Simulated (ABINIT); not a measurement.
# Phonon dispersion of Rb

Rb in the cubic space group Im3̄m, a = 5.677 Å. The plot shows phonons computed with PBE in ABINIT by linear response on a 4 × 4 × 4 mesh of wavevectors (a plane-wave cutoff of 544 eV and 8 × 8 × 8 k-points), at the computed lattice constants. The density of states is smoothed a little.

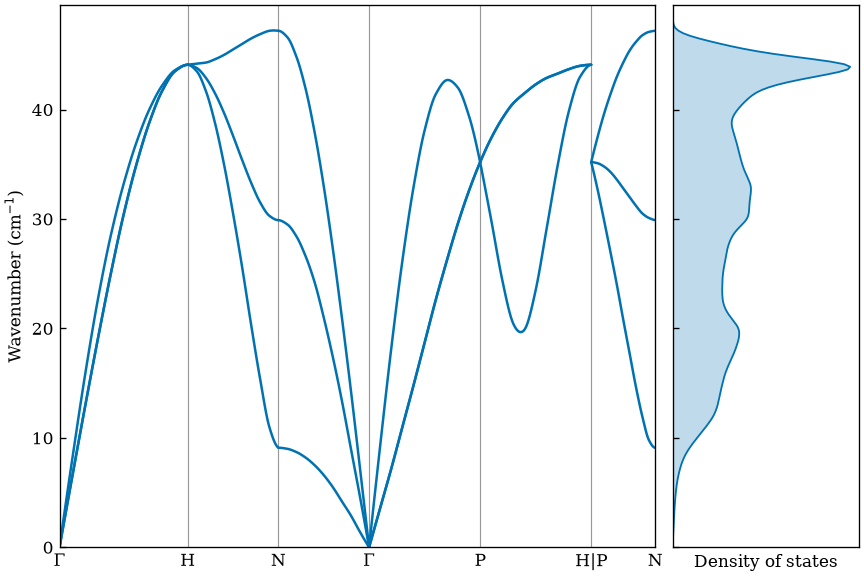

One atom in the primitive cell leaves just the three acoustic branches. The highest frequency on these lines is 47.2 cm⁻¹, at N. The slopes of the acoustic branches next to Γ give speeds of sound towards H of 1.1 km/s for the two transverse waves and 1.4 km/s for the longitudinal one. Along Γ–P, for example, the two lowest branches coincide: they are the transverse acoustic pair, which reaches 35.2 cm⁻¹ at P. With these modes the heat capacity at 300 K is 100 % of the Dulong–Petit value.

```
point  frequencies (cm⁻¹)
    Γ            0.0 (3×)
    H           44.1 (3×)
    N     9.1, 29.9, 47.2
    P           35.2 (3×)
```

Wall times in the study that this comes from, which may hold more runs than are used here (ABINIT, PBE, Rb, 1 atom, k-mesh 8×8×8, cutoff 20 Ha), on shared hosts:

| run | q-mesh | hardware | wall time |
| --- | --- | --- | --- |
| single point | – | 4 MPI ranks of Intel Xeon Platinum 8488C (Sapphire Rapids) | 9.2 s |
| phonons by linear response | 4×4×4 | 4 MPI ranks of Intel Xeon Platinum 8488C (Sapphire Rapids) | 17 min |
| phonon dispersion | 4×4×4 | 1 thread of Intel Xeon Platinum 8488C (Sapphire Rapids) | 0.74 s |

Each time is that of one step. Some steps read the files of earlier runs, which need not all be listed here.
